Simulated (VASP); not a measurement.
# CaCo₂As₂: density of states by spin

CaCo₂As₂ (space group I4/mmm, No. 139), a = 4.002 Å and c = 10.085 Å. Calculated in VASP with the r²SCAN functional (8 × 8 × 8 k-points). The cell was relaxed with r²SCAN. Zero is the Fermi level. The minority spin is drawn downwards.

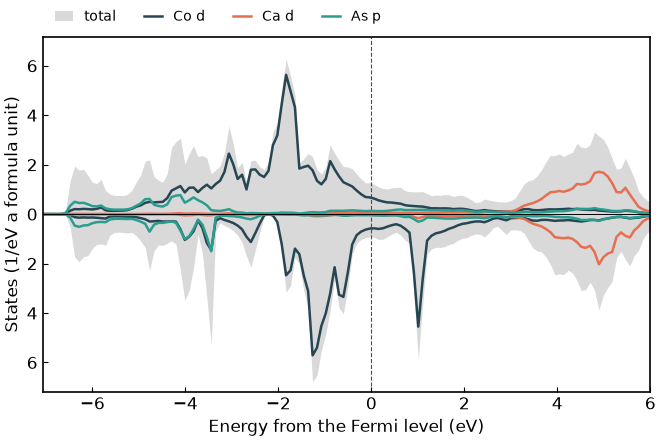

The two spins differ by 1.62 electrons a formula unit: a spin moment of 1.62 μB. At the Fermi level the majority spin has 1.2 and the minority spin 0.92 states per eV and formula unit, 1.4 times as many in the majority spin. The Co d states of the majority spin lie lower: their centre is at −1.7 eV, that of the minority spin at −0.7 eV, a splitting by exchange of 1.0 eV. r²SCAN tends to exaggerate the moments of weak itinerant magnets. Of the few simple magnetic orders tried, parallel moments have the lowest energy. That alone doesn't make CaCo₂As₂ a ferromagnet, since spirals and orders with longer periods weren't among them. The curves by orbital count only what lies inside spheres round the atoms.

Measured cost: 85 s on 8 MPI ranks of Intel Xeon 6975P-C (Granite Rapids), shared host (VASP, SCF and DOS, r2SCAN, spin-polarised, CaCo2As2, 5 atoms, k-mesh 8×8×8, cutoff 400 eV).
